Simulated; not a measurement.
# Magnetic state of TlNiF3 from several starts

A self-consistent run ends on one state, which hangs on the start. Several orders of TlNiF3 are therefore started and their energies compared.

Program: an electronic-structure code. Level of theory: LDA with U = 6 eV on Ni d; plane-wave spin-polarised DFT, collinear, default PAW files, self-consistent single point. Results are calculated unless marked as measured.

## Step 1: Set-up

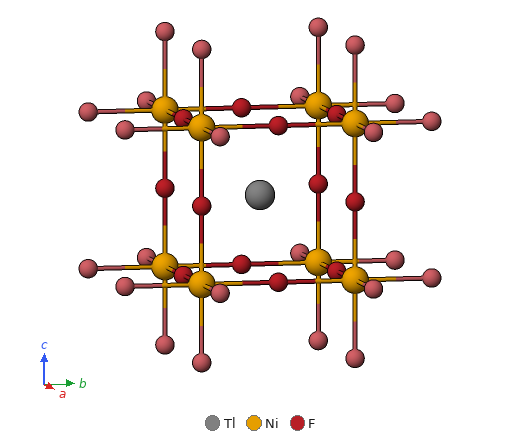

Start, viewed slightly off an axis; thallium grey, nickel orange, fluorine red. Some periodic images of atoms are drawn too.

## Step 2: Run 1 (ferro +)

A self-consistent run from these starting moments shows which magnetic state they lead to.

All moments start parallel, the simplest order.

Contents of input.yaml:

```yaml
crystal:
  lattice:
    - [4.0873575233, 0.0, 0.0]
    - [0.0, 4.0873575233, 0.0]
    - [0.0, 0.0, 4.0873575233]
  atoms:
    - { symbol: Tl, position: [0.5, 0.5, 0.5] }
    - { symbol: Ni, position: [0.0, 0.0, 0.0], spin: 2.0 }
    - { symbol: F, position: [0.5, 0.0, 0.0] }
    - { symbol: F, position: [0.0, 0.5, 0.0] }
    - { symbol: F, position: [0.0, 0.0, 0.5] }
magnetization:
  spin_polarized: true
kpoints:
  mp_grid: { grid: [8, 8, 8] }
hamiltonian:
  xc: lda
  hubbard:
    sites: [{ species: Ni, l: d, u_eff: 6.0 }]
    projectors: ortho-atomic
scf:
  occupations: { method: fermi_dirac, width: 0.05 }
checkpoint:
  write: ground.run
  compress: false
  write_wavefunctions: false
  write_every: 100000
```

Launch:

```console
$ dft run input.yaml --threads 4 --pin off --max-ram 8192MiB --backend cpu --events-out ev --progress --plain --runs-dir out
```

Numbers of over 12 decimals in the logs are rounded to 6 here.

The log of the run:

```text
Engine: dft, aarch64-unknown-linux-gnu
Pseudopotentials: kind: paw
Pseudopotential: Tl, paw, valence charge 13, recommended cutoff 420 eV (normal), Tl.paw
Pseudopotential: Ni, paw, valence charge 18, recommended cutoff 420 eV (normal), Ni.paw
Pseudopotential: F, paw, valence charge 7, recommended cutoff 420 eV (normal), F.paw
Functional definition: SPW92
  exchange = slater_x
  correlation = pw_c
Crystal: 5 atoms, lattice volume = 68.285 Å³
Basis set: ecut = 420 eV, 1357 PW (Γ)
Bands: 33, of which v1, the nominal top of the filled ones, is band 26 counted from 1 (25 counted from 0)
Symmetry: 48 space group operations
Space group: Pm-3m (ITA 221), of the structure as read, at distance tolerance 4.1e-5 Å
Magnetic group: BNS 221.92 (UNI 1594), of the structure as read, at distance tolerance 4.1e-5 Å
k-points: 35 of 512
Non-local potential: Tl, projectors of the file, l = 0: 2, l = 1: 2, l = 2: 2, l = 3: 1
Non-local potential: Ni, projectors of the file, l = 0: 3, l = 1: 2, l = 2: 3, l = 3: 1
Non-local potential: F, projectors of the file, l = 0: 2, l = 1: 2, l = 2: 1
PAW form: soft (Blöchl's): semilocal exchange-correlation on the pseudo side does not see the compensation charge
PAW frozen core: Tl, regenerated for the run's functional, and the local potential with it (the file was generated under x = pbe(κ = 0.804, μ = 0.219515), c = pbe(β = 0.066725))
PAW frozen core: Ni, regenerated for the run's functional, and the local potential with it (the file was generated under x = pbe(κ = 0.804, μ = 0.219515), c = pbe(β = 0.066725))
PAW frozen core: F, regenerated for the run's functional, and the local potential with it (the file was generated under x = pbe(κ = 0.804, μ = 0.219515), c = pbe(β = 0.066725))
PAW one-centre angular grid: Tl, 590 points (default); XC on 64 Gauss nodes
PAW one-centre angular grid: Ni, 590 points (default); XC on 64 Gauss nodes
PAW one-centre angular grid: F, 110 points (default); XC on 64 Gauss nodes
Initial density: superposition of atomic densities (chi_scale 0.1, normalization cell, long waves kept (reshape's long-wave potential 0.05 eV rms))
Starting moments: Σ|m| = 2 μB on 1 of 5 sites
Initial wavefunctions: pseudopotential atomic-orbital guess
Functional: x = slater, c = lda
SCF iter   1: F=—  HF=-19316.773532 eV  |F-HF|=—  |Δ(HF+E_count)|=         —  Δρ=3.10e-1 (↑1.42e-1 ↓3.10e-1)  dr2=1.04e2  dr2_m=7.26e0  M=0.399 μB ∫|m|=0.418 μB  β_m=0.30  ethr=3.10e-3  ⟨swp⟩=6.4  Hψ=9273  notcnv=0  defer=3
preconditioner: auto → Kerker (q_TF=auto, 2.607 Å⁻¹)  [metal: Δε(μ)=0.015 eV  Ē_g=15.450 eV  σ=0.050 eV  W_gap=0.07  n_scr=18 (ndim 8)  ℏωp=29.8 eV  f_vac=0.000  D(μ)=8.64/eV (n_scr^D=122)]
spin=Collinear: Kerker preconditioning applied to the charge; magnetization (m = ρ↑ − ρ↓) channel mixes plain (no charge-response kernel on spin).
SCF iter   2: F=—  HF=-19299.019229 eV  |F-HF|=—  |Δ(HF+E_count)|=    1.78e1  Δρ=5.21e-2 (↑3.80e-2 ↓5.21e-2)  dr2=3.84e0  dr2_m=1.92e-1  M=1.455 μB ∫|m|=1.458 μB  β_m=0.30  ethr=3.10e-3  ⟨swp⟩=3.9  Hψ=6223  notcnv=0  defer=139
SCF iter   3: F=—  HF=-19298.475925 eV  |F-HF|=—  |Δ(HF+E_count)|=   5.43e-1  Δρ=5.01e-2 (↑2.61e-2 ↓5.01e-2)  dr2=1.60e0  dr2_m=4.44e-1  M=1.843 μB ∫|m|=1.855 μB  β_m=1.00  ethr=3.10e-3  ⟨swp⟩=2.2  Hψ=4939  notcnv=0  defer=148
SCF iter   4: F=—  HF=-19298.765439 eV  |F-HF|=—  |Δ(HF+E_count)|=   2.90e-1  Δρ=1.72e-2 (↑1.72e-2 ↓1.62e-2)  dr2=3.86e-1  dr2_m=9.70e-2  M=2.000 μB ∫|m|=2.026 μB  β_m=1.00  ethr=3.09e-3  ⟨swp⟩=2.5  Hψ=5005  notcnv=0  defer=149
SCF iter   5: F=—  HF=-19299.264255 eV  |F-HF|=—  |Δ(HF+E_count)|=   4.99e-1  Δρ=1.38e-2 (↑5.82e-3 ↓1.38e-2)  dr2=2.40e-1  dr2_m=2.12e-2  M=2.000 μB ∫|m|=2.034 μB  β_m=1.00  ethr=7.43e-4  ⟨swp⟩=2.1  Hψ=3917  notcnv=0  defer=149
SCF iter   6: F=—  HF=-19299.555994 eV  |F-HF|=—  |Δ(HF+E_count)|=   2.92e-1  Δρ=6.29e-3 (↑5.00e-3 ↓6.29e-3)  dr2=1.23e-1  dr2_m=1.37e-3  M=2.000 μB ∫|m|=2.031 μB  β_m=0.30  ethr=4.62e-4  ⟨swp⟩=2.0  Hψ=3178  notcnv=0  defer=148
Mixer restart at iter 6: flushing history
spin-set hold released at iteration 6 (site moments contracting): the magnetisation degrees of freedom join the quasi-Newton model from the next iteration; the mixer history was flushed
SCF iter   7: F=—  HF=-19299.761805 eV  |F-HF|=—  |Δ(HF+E_count)|=   2.06e-1  Δρ=5.80e-3 (↑3.42e-3 ↓5.80e-3)  dr2=9.32e-2  dr2_m=3.27e-3  M=2.000 μB ∫|m|=2.031 μB  β_m=0.65  ethr=2.37e-4  ⟨swp⟩=2.0  Hψ=2367  notcnv=0  defer=148
SCF iter   8: F=—  HF=-19299.967439 eV  |F-HF|=—  |Δ(HF+E_count)|=   2.06e-1  Δρ=2.63e-3 (↑2.63e-3 ↓2.09e-3)  dr2=2.55e-2  dr2_m=6.12e-4  M=2.000 μB ∫|m|=2.028 μB  β_m=0.70  ethr=1.79e-4  ⟨swp⟩=2.2  Hψ=4616  notcnv=0  defer=147
SCF iter   9: F=—  HF=-19299.961365 eV  |F-HF|=—  |Δ(HF+E_count)|=   6.07e-3  Δρ=1.36e-3 (↑1.35e-3 ↓1.36e-3)  dr2=1.03e-2  dr2_m=1.88e-5  M=2.000 μB ∫|m|=2.027 μB  β_m=0.85  ethr=4.91e-5  ⟨swp⟩=2.2  Hψ=3299  notcnv=0  defer=147
SCF iter  10: F=—  HF=-19299.957336 eV  |F-HF|=—  |Δ(HF+E_count)|=   4.03e-3  Δρ=6.53e-4 (↑5.01e-4 ↓6.53e-4)  dr2=1.86e-3  dr2_m=3.29e-5  M=2.000 μB ∫|m|=2.025 μB  β_m=0.93  ethr=1.99e-5  ⟨swp⟩=2.1  Hψ=3346  notcnv=0  defer=147
SCF iter  11: F=—  HF=-19299.956480 eV  |F-HF|=—  |Δ(HF+E_count)|=   8.56e-4  Δρ=1.96e-4 (↑1.96e-4 ↓1.40e-4)  dr2=5.21e-5  dr2_m=1.55e-6  M=2.000 μB ∫|m|=2.026 μB  β_m=0.96  ethr=3.58e-6  ⟨swp⟩=2.2  Hψ=3218  notcnv=0  defer=147
SCF iter  12: F=—  HF=-19299.956481 eV  |F-HF|=—  |Δ(HF+E_count)|=   1.19e-6  Δρ=6.46e-5 (↑5.98e-5 ↓6.46e-5)  dr2=8.30e-6  dr2_m=4.02e-8  M=2.000 μB ∫|m|=2.026 μB  β_m=0.94  ethr=1.00e-7  ⟨swp⟩=2.1  Hψ=3726  notcnv=0  defer=146
SCF iter  13: F=—  HF=-19299.956481 eV  |F-HF|=—  |Δ(HF+E_count)|=   1.55e-9  Δρ=7.94e-5 (↑6.68e-5 ↓7.94e-5)  dr2=6.86e-6  dr2_m=6.99e-8  M=2.000 μB ∫|m|=2.026 μB  β_m=0.73  ethr=1.60e-8  ⟨swp⟩=2.0  Hψ=3985  notcnv=0  defer=146
SCF iter  14: F=—  HF=-19299.956479 eV  |F-HF|=—  |Δ(HF+E_count)|=   2.58e-6  Δρ=2.65e-5 (↑2.34e-5 ↓2.65e-5)  dr2=7.59e-7  dr2_m=6.22e-9  M=2.000 μB ∫|m|=2.026 μB  β_m=0.87  ethr=1.32e-8  ⟨swp⟩=2.0  Hψ=3791  notcnv=0  defer=146
SCF iter  15: F=-19299.956478 eV  HF=-19299.956478 eV  |F-HF|=7.41e-8  |Δ(HF+E_count)|=   3.21e-7  Δρ=7.82e-6 (↑6.54e-6 ↓7.82e-6)  dr2=6.44e-8  dr2_m=8.69e-10  M=2.000 μB ∫|m|=2.026 μB  ethr=1.92e-10  ⟨swp⟩=1.7  Hψ=6552  notcnv=0
SCF 1 converged in 15 iterations: F = -19299.956478 eV  dr2 = 6.44e-8
  greatest PAW one-centre occupation: 1.003 electrons in one spin orbital (limit 2), on the Ni atom at site 1 (counted from 0), in its partial waves of l = 1
Symmetry: 8 space group operations
k-points: 90 of 512
Initial density: read from a saved state, or passed on in memory by an earlier SCF of this step, an earlier step, the calling program or the single point that the run made first
Starting moments: Σ|m| = 2 μB on 1 of 5 sites; this step starts from the density that it was given
Initial wavefunctions: those read from a saved state, or passed on in memory by an earlier step or the calling program
iter 1 solved again at ethr=1.23e-10 eV; its pass at ethr=1.92e-6 eV (dr2=6.42e-8 eV) is discarded
SCF iter   1: F=—  HF=-19299.956478 eV  |F-HF|=—  |Δ(HF+E_count)|=         —  Δρ=7.81e-6 (↑6.54e-6 ↓7.81e-6)  dr2=6.42e-8  dr2_m=8.69e-10  M=2.000 μB ∫|m|=2.026 μB  ethr=1.23e-10  ⟨swp⟩=1.0  Hψ=29352  notcnv=0
preconditioner: auto → Resta (q_TF=auto, 2.607 Å⁻¹)  ε∞=4.9  [insulator: Δε(μ)=2.529 eV  Ē_g=15.119 eV  σ=0.050 eV  W_gap=1.00  n_scr=18 (ndim 8)  ℏωp=29.8 eV  f_vac=0.015  D(μ)=0.00/eV (n_scr^D=0)  ε∞_Penn≈4.9]
spin=Collinear: Resta preconditioning applied to the charge; magnetization (m = ρ↑ − ρ↓) channel mixes plain (no charge-response kernel on spin).
an SCF along what the orbitals of the run's state read of its open shells (or to have them read: on a GPU, or by another smearing), with 40 of the crystal's symmetry operations given up (90 k-points in place of 35), reached no lower state that the run goes on to. This is no proof of a minimum
SCF converged after 15 iterations
Magnetization: 2.0000 μB (27.0000 up, 25.0000 down)
Absolute magnetization: 2.0246 μB (∫|ρ↑−ρ↓|, with the PAW one-centre terms)
Spin contamination: 0.0016 ħ² per cell (⟨S²⟩ above its minimum at these occupations)
Per-site moments (μB) at R_I (Å): [(-0.000905807, 1.192207), (1.761034, 0.843017), (0.053117, 0.843017), (0.053117, 0.843017), (0.053117, 0.843017)]
Free energy (F): -19299.956478 eV
Harris-Foulkes:  -19299.956478 eV  (|F-HF|=7.41e-8)
Internal energy: -19299.956478 eV  (E = F + TS)
E sigma→0 (E₀):  -19299.956478 eV
Fermi energy:    7.763906 eV
--- Per-component energies (eV) ---
  E_band       = -557.199900
  E_kinetic    = 1217.566242
  E_local      = -7258.045427  (includes V_loc(G=0)·N_el)
  E_nonlocal   = 1193.903227
  E_hartree    = 2929.407638
  E_xc         = -543.551012
  E_vxc        = -549.987962  (∫ρ·V_xc dr)
  E_hubbard    = 0.610799  (on-site DFT+U / exact-exchange correction)
  E_vhub       = -23.385406  (the Hubbard potential's part of the band-sum identity)
  E_paw        = -11991.082537  (= ΣΔE_a)
  E_vpaw       = -996.089221  (= ΣTr[D̂ρ^β])
  E_aug_tail   = 0.007071  (compensation charges beyond the density's cutoff)
  E_ewald      = -4849.404795
  E_core_change = 0.632315  (= ΣΔE_core)
  E_smearing   = -0.000000  (= −TS)
  E_closure    = 0.000000  (closes the sum)
  Σ components = -19299.956478   (vs F -19299.956478, Δ=0.00e0)
Occupation matrices written to <dir>
```

The job ended after 11 s (4 threads of Arm Neoverse V1, shared host; peak memory 0.89 GiB; 30 s of CPU time).

Reading the cycles: dr2 is the Hartree energy of the density residual (eV), the measure of convergence; HF is the Harris–Foulkes estimate of the energy, which meets the free energy F at convergence.

Site moment by atom:

```csv
atom,site moment (μB)
Tl1,0.00
Ni2,1.76
F3,0.05
F4,0.05
F5,0.05
```

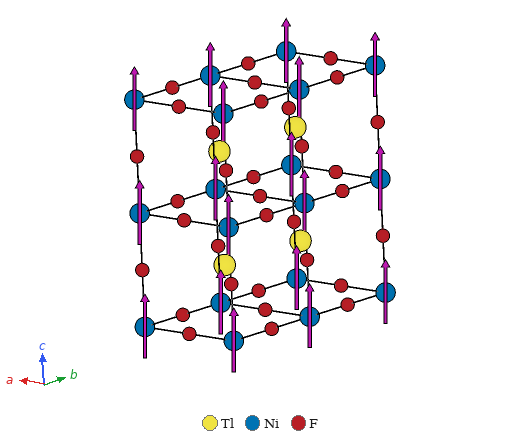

Site moment as arrows, the longest 1.76 μB. Up and down stand for the sign. Arrows give size and sign along the axis of quantisation, drawn up and down the page. 1×2×2 cells are drawn. Some periodic images of atoms are drawn too.

The run ends ferromagnetic, with moments up to 1.76 μB.

## Step 3: Run 2 (antiferro q=(1/2,1/2,1/2) +−)

Wavevectors q are in fractions of the reciprocal vectors of the first cell as typed.

Now an order with opposed moments, at the same cutoff and smearing.

The shells start from the occupation matrices of the lowest run so far, in the hope that the orders share one orbital state.

The cell is doubled to 10 atoms to hold this order.

Contents of input.yaml:

```yaml
crystal:
  lattice:
    - [8.1747150466, 0.0, 0.0]
    - [4.0873575233, 4.0873575233, 0.0]
    - [4.0873575233, 0.0, 4.0873575233]
  atoms:
    - { symbol: Tl, position: [0.75, 0.5, 0.5] }
    - { symbol: Tl, position: [0.25, 0.5, 0.5] }
    - { symbol: Ni, position: [0.0, 0.0, 0.0], spin: 2.0 }
    - { symbol: Ni, position: [0.5, 0.0, 0.0], spin: -2.0 }
    - { symbol: F, position: [0.25, 0.0, 0.0] }
    - { symbol: F, position: [0.75, 0.0, 0.0] }
    - { symbol: F, position: [0.75, 0.5, 0.0] }
    - { symbol: F, position: [0.25, 0.5, 0.0] }
    - { symbol: F, position: [0.75, 0.0, 0.5] }
    - { symbol: F, position: [0.25, 0.0, 0.5] }
magnetization:
  spin_polarized: true
kpoints:
  mp_grid: { grid: [4, 8, 8] }
hamiltonian:
  xc: lda
  hubbard:
    occupation_matrices:
      a1_more:
        matrix:
          - [0.9977, 0.0, 0.0, 0.0, 0.0]
          - [0.0, 0.998, 0.0, 0.0, 0.0]
          - [0.0, 0.0, 0.998, 0.0, 0.0]
          - [0.0, 0.0, 0.0, 0.9977, 0.0]
          - [0.0, 0.0, 0.0, 0.0, 0.998]
      a1_less:
        matrix:
          - [0.1072, 0.0, 0.0, 0.0, 0.0]
          - [0.0, 0.998, 0.0, 0.0, 0.0]
          - [0.0, 0.0, 0.998, 0.0, 0.0]
          - [0.0, 0.0, 0.0, 0.1072, 0.0]
          - [0.0, 0.0, 0.0, 0.0, 0.998]
    sites:
      - { site: 2, l: d, u_eff: 6.0, starting_ns: [{ spin: up, occupation_matrix: a1_more }, { spin: down, occupation_matrix: a1_less }] }
      - { site: 3, l: d, u_eff: 6.0, starting_ns: [{ spin: up, occupation_matrix: a1_less }, { spin: down, occupation_matrix: a1_more }] }
    projectors: ortho-atomic
scf:
  occupations: { method: fermi_dirac, width: 0.05 }
  lower_state_search: "off"
checkpoint:
  write: ground.run
  compress: false
  write_wavefunctions: false
  write_every: 100000
```

The log of the run:

```text
[...]
Crystal: 10 atoms, lattice volume = 136.571 Å³
Basis set: ecut = 420 eV, 2685 PW (Γ)
Bands: 65, of which v1, the nominal top of the filled ones, is band 52 counted from 1 (51 counted from 0)
Symmetry: 48 space group operations
[...]
k-points: 19 of 256
[...]
Starting moments: Σ|m| = 4 μB on 2 of 10 sites
Starting magnetic order: antiferromagnet; a translation exchanges its spin sublattices: spin-degenerate at every k-point
[...]
SCF iter   1: F=—  HF=-38629.054149 eV  |F-HF|=—  |Δ(HF+E_count)|=         —  Δρ=2.35e-1 (↑2.35e-1 ↓2.35e-1)  dr2=1.97e2  dr2_m=1.34e1  M=0.000 μB ∫|m|=0.375 μB  β_m=0.30  ethr=3.10e-3  ⟨swp⟩=5.2  Hψ=4309  notcnv=0  defer=39
[...]
SCF iter  13: F=-38600.050162 eV  HF=-38600.050162 eV  |F-HF|=1.31e-10  |Δ(HF+E_count)|=   4.50e-9  Δρ=2.68e-7 (↑2.68e-7 ↓2.68e-7)  dr2=3.88e-10  dr2_m=6.47e-12  M=0.000 μB ∫|m|=3.782 μB  ethr=1.36e-11  ⟨swp⟩=1.0  Hψ=3411  notcnv=0
SCF 1 converged in 13 iterations: F = -38600.050162 eV  dr2 = 3.88e-10
[...]
SCF converged after 13 iterations
an eigenvalue changed by more than its tolerance at an iteration that met the thresholds in force, so the SCF went on 1 time: the last check found none over its tolerance
Magnetization: 0.0000 μB (52.0000 up, 52.0000 down)
Absolute magnetization: 3.7802 μB (∫|ρ↑−ρ↓|, with the PAW one-centre terms)
[...]
Per-site moments (μB) at R_I (Å): [(-2.2805749256437484e-17, 1.192207), (2.280574925643746e-17, 1.192207), (1.722787, 0.843017), (-1.722787, 0.843017), (-3.79072240305318e-17, 0.843017), (3.244987714474316e-16, 0.843017), (-1.2959632813109126e-17, 0.843017), (1.2959632813109121e-17, 0.843017), (-1.6535466114698925e-17, 0.843017), (1.653546611469895e-17, 0.843017)]
Free energy (F): -38600.050162 eV
[...]
Internal energy: -38600.050162 eV  (E = F + TS)
E sigma→0 (E₀):  -38600.050162 eV
Fermi energy:    7.874714 eV
[...]
--- Specified on-site occupations, and those of the state reported ---
  electrons in the specified blocks: 16.3956 specified, 16.4529 found
  site 3 (l=d) ↑: largest change of an orbital's occupation 0.0144; electrons 3.2084 specified, 3.2374 found; spectral distance 0.0204
  site 2 (l=d) ↓: largest change of an orbital's occupation 0.0144; electrons 3.2084 specified, 3.2374 found; spectral distance 0.0204
[...]
Occupation matrices written to <dir>
```

The job ended after 4.6 s (4 threads; peak memory 0.73 GiB).

Site moment by atom:

```csv
atom,site moment (μB)
Tl1,0.00
Tl2,0.00
Ni3,1.72
Ni4,-1.72
F5,0.00
F6,0.00
F7,0.00
F8,0.00
F9,0.00
F10,0.00
```

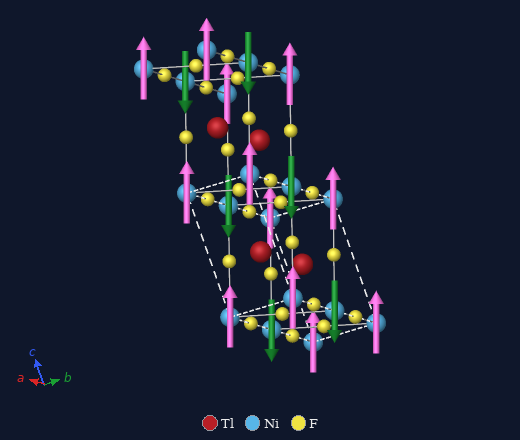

Site moment as arrows, the longest 1.72 μB. Up and down stand for the sign. Arrows give size and sign along the axis of quantisation, drawn up and down the page. The two directions have two colours. 1×1×2 cells are drawn. Some periodic images of atoms are drawn too.

The run ends antiferromagnetic, with moments up to 1.72 μB, 13.7 meV an atom below the first run in free energy.

## Step 4: Start 3: antiferro q=(0,0,1/2) +−

The density is converged from the given moments; the state reached depends on that start.

The shells start from the occupation matrices of the lowest run so far, in the hope that the orders share one orbital state.

This order needs a doubled cell of 10 atoms.

This run holds the same structure in another cell (a 8.175 → 4.087 Å, b 5.780 → 4.087 Å, c 5.780 → 8.175 Å, α 60.0 → 90.0°, β 45.0 → 90.0°, γ 45.0 → 90.0°).

Contents of input.yaml:

```yaml
crystal:
  lattice:
    - [4.0873575233, 0.0, 0.0]
    - [0.0, 4.0873575233, 0.0]
    - [0.0, 0.0, 8.1747150466]
  atoms:
    - { symbol: Tl, position: [0.5, 0.5, 0.25] }
    - { symbol: Tl, position: [0.5, 0.5, 0.75] }
    - { symbol: Ni, position: [0.0, 0.0, 0.0], spin: 2.0 }
    - { symbol: Ni, position: [0.0, 0.0, 0.5], spin: -2.0 }
    - { symbol: F, position: [0.5, 0.0, 0.0] }
    - { symbol: F, position: [0.5, 0.0, 0.5] }
    - { symbol: F, position: [0.0, 0.5, 0.0] }
    - { symbol: F, position: [0.0, 0.5, 0.5] }
    - { symbol: F, position: [0.0, 0.0, 0.25] }
    - { symbol: F, position: [0.0, 0.0, 0.75] }
magnetization:
  spin_polarized: true
kpoints:
  mp_grid: { grid: [8, 8, 4] }
hamiltonian:
  xc: lda
  hubbard:
    occupation_matrices:
      a1_more:
        matrix:
          - [0.9957, 0.0, 0.0, 0.0, 0.0]
          - [0.0, 0.998, 0.0, 0.0, 0.0]
          - [0.0, 0.0, 0.998, 0.0, 0.0]
          - [0.0, 0.0, 0.0, 0.9957, 0.0]
          - [0.0, 0.0, 0.0, 0.0, 0.998]
      a1_less:
        matrix:
          - [0.1216, 0.0, 0.0, 0.0, 0.0]
          - [0.0, 0.998, 0.0, 0.0, 0.0]
          - [0.0, 0.0, 0.998, 0.0, 0.0]
          - [0.0, 0.0, 0.0, 0.1216, 0.0]
          - [0.0, 0.0, 0.0, 0.0, 0.998]
    sites:
      - { site: 2, l: d, u_eff: 6.0, starting_ns: [{ spin: up, occupation_matrix: a1_more }, { spin: down, occupation_matrix: a1_less }] }
      - { site: 3, l: d, u_eff: 6.0, starting_ns: [{ spin: up, occupation_matrix: a1_less }, { spin: down, occupation_matrix: a1_more }] }
    projectors: ortho-atomic
scf:
  occupations: { method: fermi_dirac, width: 0.05 }
  lower_state_search: "off"
checkpoint:
  write: ground.run
  compress: false
  write_wavefunctions: false
  write_every: 100000
```

The log of the run:

```text
[...]
Crystal: 10 atoms, lattice volume = 136.571 Å³
Basis set: ecut = 420 eV, 2699 PW (Γ)
Bands: 65, of which v1, the nominal top of the filled ones, is band 52 counted from 1 (51 counted from 0)
Symmetry: 16 space group operations
[...]
k-points: 45 of 256
[...]
Starting moments: Σ|m| = 4 μB on 2 of 10 sites
[...]
Free energy (F): -38599.962351 eV
[...]
Internal energy: -38599.962351 eV  (E = F + TS)
E sigma→0 (E₀):  -38599.962351 eV
Fermi energy:    7.786194 eV
[...]
--- Specified on-site occupations, and those of the state reported ---
  electrons in the specified blocks: 16.4452 specified, 16.4218 found
[...]
Occupation matrices written to <dir>
[key lines of the parts left out:]
SCF converged after 14 iterations
Magnetization: 0.0000 μB (52.0000 up, 52.0000 down)
```

Elapsed: 12 s, on 4 threads; peak memory 0.95 GiB.

Site moment by atom:

```csv
atom,site moment (μB)
Tl1,0.00
Tl2,0.00
Ni3,1.75
Ni4,-1.75
F5,0.05
F6,-0.05
F7,0.05
F8,-0.05
F9,0.00
F10,0.00
```

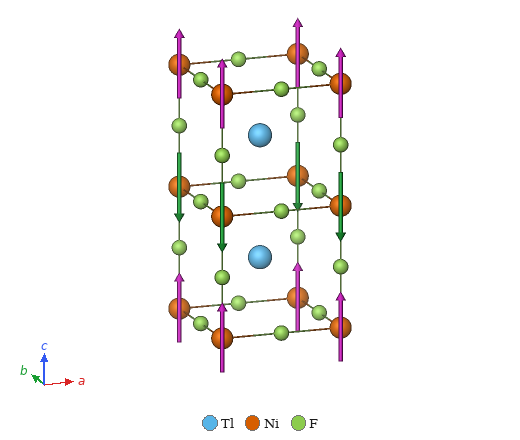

Site moment as arrows, the longest 1.75 μB. Up and down stand for the sign. Arrows give size and sign along the axis of quantisation, drawn up and down the page. The two directions have two colours. Some periodic images of atoms are drawn too.

The run ends antiferromagnetic, with moments up to 1.75 μB, 4.94 meV an atom below the first run in free energy.

[end of part 1 of 2]

[Logs and program files are shortened in this print: banners, set-up blocks, solver, clock and traceback lines can be left out without a mark of their own.]

[Logs are printed without paths, hosts, clocks, repeated set-up lines and the standing remarks that a program may print on its own settings, such as how far it seeks lower states.]

[Hosts, paths, dates, database ids (printed as entryN), source tags and the programs' standing remarks are cut or masked in the printed files.]

[Where a cell is said to come from a database of computed structures, the database is the Materials Project.]
